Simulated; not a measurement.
# ε₂ of PbF₂ by PBEsol, LDA and PBE

Fluorocronite (PbF₂), space group Fm3̄m (No. 225), with a = 5.927 Å. The same cell was run with PBEsol, LDA and PBE on 10 × 10 × 10 k-points with the bands interpolated in between, for independent particles. The plot shows ε₂.

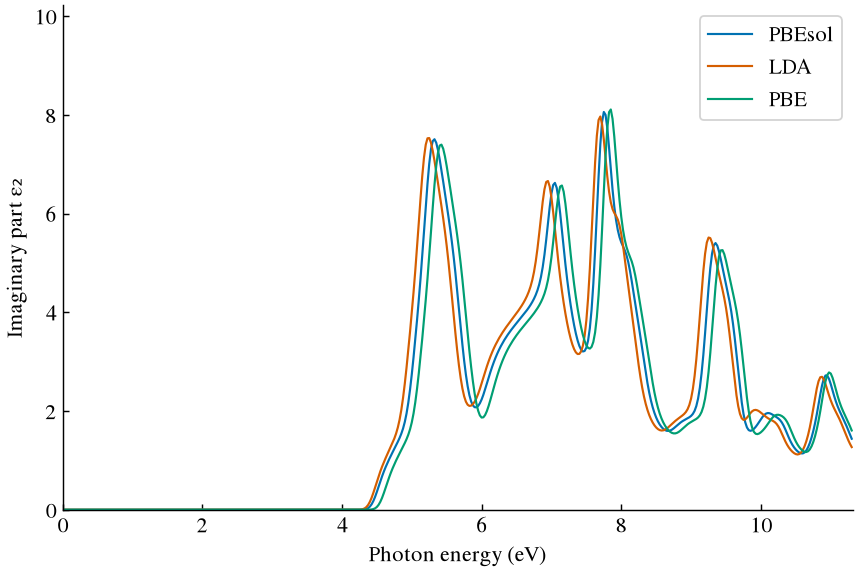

| functional | smallest vertical gap (eV) | ε∞ |
| --- | --- | --- |
| PBEsol | 4.47 | 3.79 |
| LDA | 4.43 | 3.85 |
| PBE | 4.57 | 3.72 |

PBE opens the widest vertical gap, 4.57 eV, 0.14 eV more than LDA, and has the lowest ε∞. No excitons are included, and in a crystal with so wide a gap they dominate the measured onset. Local fields are left out. All of these functionals as a rule give too small a gap. Spin–orbit coupling, sizeable for Pb, isn't included.

Values given without a source come from calculations.

Wall times of the underlying runs (SCF, optical response and bands, PbF2, 3 atoms, k-mesh 7×7×7, cutoff 420 eV, dense mesh 10×10×10), all on 4 threads of Arm Neoverse N1, shared host:

| level | wall time |
| --- | --- |
| PBEsol | 11 s |
| LDA | 11 s |
| PBE | 11 s |
